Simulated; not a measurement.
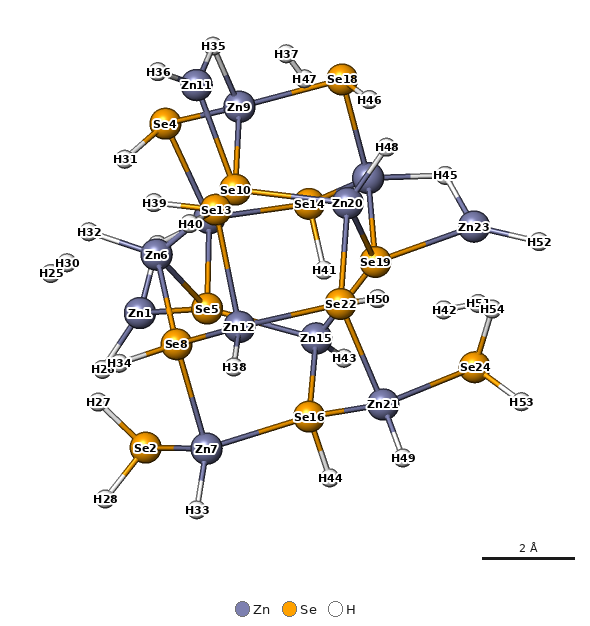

**Figure 1.** The structure as given in the input (ball-and-stick view, seen at a tilt; atoms are numbered from 1 in the order of the input). Sticks mark near contacts. Bond lengths as drawn: H–H 0.78 Å, H–Se 1.48 to 1.50 Å, H–Zn 1.56 to 1.76 Å and Se–Zn 2.46 to 2.67 Å.

**Run report: Zn$_{12}$H$_{30}$Se$_{12}$ (charge +1), single-point calculation**

- system: Zn$_{12}$H$_{30}$Se$_{12}$ (Zn12Se12 wurtzite hole sphere), charge +1, multiplicity 2
- method: UHF/def2-SVP

The geometry comes from this level: PBE-D4/def2-SVP.

## Input file
```yaml
crystal:
  periodic: [false, false, false]
  atoms:
    - {symbol: Zn, position_ang: [0.034057, -4.514748, -1.842568]}
    - {symbol: Se, position_ang: [0.178557, -4.515494, 2.030963]}
    - {symbol: Zn, position_ang: [0.046505, -2.164099, -3.031411]}
    - {symbol: Se, position_ang: [-2.021505, -1.196616, -3.958162]}
    - {symbol: Se, position_ang: [0.116835, -2.334931, -0.528067]}
    - {symbol: Zn, position_ang: [-2.142990, -1.376518, -0.162324]}
    - {symbol: Zn, position_ang: [0.094291, -2.351681, 3.592200]}
    - {symbol: Se, position_ang: [-1.809209, -1.108440, 2.466084]}
    - {symbol: Zn, position_ang: [-1.818029, 1.072602, -3.018127]}
    - {symbol: Se, position_ang: [-1.946247, 1.066314, -0.510582]}
    - {symbol: Zn, position_ang: [-3.902698, 2.079995, -1.769760]}
    - {symbol: Zn, position_ang: [-1.932259, 1.164705, 3.582706]}
    - {symbol: Se, position_ang: [-3.673523, 2.437624, 2.008545]}
    - {symbol: Se, position_ang: [2.110139, -1.212796, -3.978397]}
    - {symbol: Zn, position_ang: [2.334581, -1.258382, -0.183675]}
    - {symbol: Se, position_ang: [1.979884, -1.093330, 2.433262]}
    - {symbol: Zn, position_ang: [1.888957, 1.055620, -3.058585]}
    - {symbol: Se, position_ang: [0.025458, 2.385922, -3.975070]}
    - {symbol: Se, position_ang: [1.978391, 1.180403, -0.555350]}
    - {symbol: Zn, position_ang: [-0.014657, 2.599556, -0.171502]}
    - {symbol: Zn, position_ang: [2.167375, 1.196979, 3.537330]}
    - {symbol: Se, position_ang: [0.108245, 2.193737, 2.446640]}
    - {symbol: Zn, position_ang: [3.822136, 2.357053, -1.845709]}
    - {symbol: Se, position_ang: [4.103810, 2.023427, 1.900752]}
    - {symbol: H, position_ang: [-2.309252, -4.766164, -1.835457]}
    - {symbol: H, position_ang: [0.161905, -5.941483, -1.237143]}
    - {symbol: H, position_ang: [-1.209591, -4.478872, 1.512789]}
    - {symbol: H, position_ang: [-0.228875, -5.409788, 3.160873]}
    - {symbol: H, position_ang: [0.009330, -3.877934, -3.410087]}
    - {symbol: H, position_ang: [-2.454213, -4.047321, -1.575234]}
    - {symbol: H, position_ang: [-2.812127, -1.650103, -2.770678]}
    - {symbol: H, position_ang: [-3.394428, -2.194592, -0.677872]}
    - {symbol: H, position_ang: [0.129956, -2.735791, 5.107058]}
    - {symbol: H, position_ang: [-2.916100, -1.749851, 3.220765]}
    - {symbol: H, position_ang: [-3.308417, 1.941973, -3.348861]}
    - {symbol: H, position_ang: [-5.291553, 2.405041, -1.145773]}
    - {symbol: H, position_ang: [-3.194842, 4.290985, -1.580184]}
    - {symbol: H, position_ang: [-2.270178, 1.368384, 5.095777]}
    - {symbol: H, position_ang: [-4.494267, 1.313590, 1.499742]}
    - {symbol: H, position_ang: [-4.632035, 2.680856, 3.133534]}
    - {symbol: H, position_ang: [2.892830, -1.642627, -2.772644]}
    - {symbol: H, position_ang: [4.817377, 0.142447, -1.485578]}
    - {symbol: H, position_ang: [3.657154, -1.881239, -0.784849]}
    - {symbol: H, position_ang: [3.114742, -1.740436, 3.138854]}
    - {symbol: H, position_ang: [3.388130, 1.900065, -3.416215]}
    - {symbol: H, position_ang: [0.038451, 3.284644, -2.775657]}
    - {symbol: H, position_ang: [-2.471747, 4.050597, -1.424493]}
    - {symbol: H, position_ang: [-0.135885, 4.069408, -0.738513]}
    - {symbol: H, position_ang: [2.545321, 1.410505, 5.039122]}
    - {symbol: H, position_ang: [0.083813, 3.481277, 3.186300]}
    - {symbol: H, position_ang: [5.387004, 0.642728, -1.657242]}
    - {symbol: H, position_ang: [4.800069, 3.408194, -1.243085]}
    - {symbol: H, position_ang: [4.828390, 2.746652, 2.993905]}
    - {symbol: H, position_ang: [3.540904, 3.291942, 1.381693]}
basis:
  gaussian: {orbitals: def2-SVP, fitting: {mean_field: def2-universal-jkfit}, initial_orbitals: start.molden}
total_charge: 1
magnetization: {spin_polarized: true, initial_magnetization: 1}
hamiltonian: {xc: hf}
scf: {omitted_lower_state_checks: [starts]}
output: {orbitals: {seedname: orbitals}}
```

Hardware: 11 CPU threads, shared host.

Run as:
```bash
dft run in.yaml --threads 11 --pin off --events-out ev --progress --plain --max-ram 110592MiB --backend cuda --devices 0, --max-vram 75GiB
```

## What the program printed
```
Functional definition: HF
  name "HF"
  cite "Fock, Z. Phys. 61, 126 (1930) doi:10.1007/BF01340294"
  parent pbe
  exchange = exact_x
  correlation = 0
these checks for a lower state are left out or cut short: starts
6900 factors; integrals over basis functions are off by at most 3.3e-1 eV
mean field evaluation 1: about -1364448.6371 eV, gradient 4.2e1 eV
mean field evaluation 2: about -1364454.9007 eV, gradient 5.7e0 eV
mean field evaluation 4: about -1364454.4323 eV, gradient 1.1e1 eV
mean field evaluation 8: about -1364455.8152 eV, gradient 2.7e-3 eV
mean field -1364455.81516853 eV, -50142.8263460742 hartree, gradient 1.8e-5 eV, S^2 0.761265; 0 other end points of the search recorded, 0 dependent functions left out
reference -1364455.81516853 eV, -50142.8263460742 hartree; 399, 398 occupied and 507, 508 virtual orbitals, 6900 factors
Total energy: -1364455.81516853 eV, -50142.8263460742 hartree
Checks for a lower state left out: starts
```

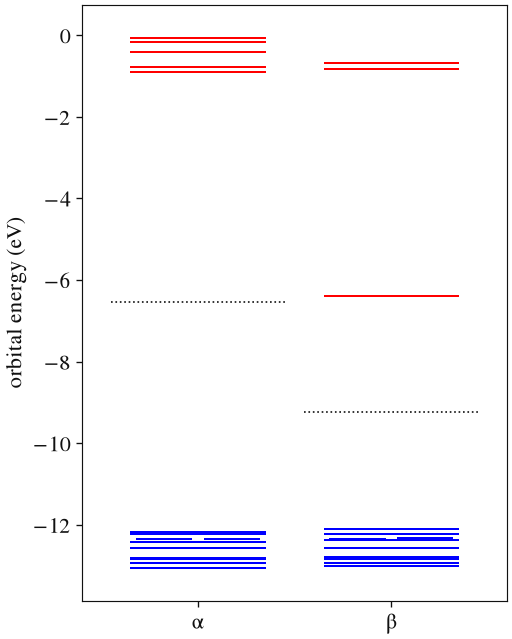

**Figure 2.** Orbital energies near the frontier for α and β spins; the dotted line parts filled from empty levels, and levels within 0.02 eV of each other stand side by side. α: highest filled −12.18 eV, lowest empty −0.90 eV, 11.28 eV apart; β: highest filled −12.10 eV, lowest empty −6.40 eV, 5.70 eV apart.

## Results in brief

- outcome: converged
- total energy: −1364455.8152 eV
- ⟨S²⟩: 0.761
- SCF solution under orbital rotations: stable
- HOMO (either spin): −12.10 eV
- LUMO (either spin): −6.40 eV
- wall time: 38 s (CPU time 51 s)
- peak memory: 1.6 GiB

Hardware used: one NVIDIA H100 GPU, with 11 threads of AMD EPYC 7R13. The machine was shared with other jobs. The program was a development build.
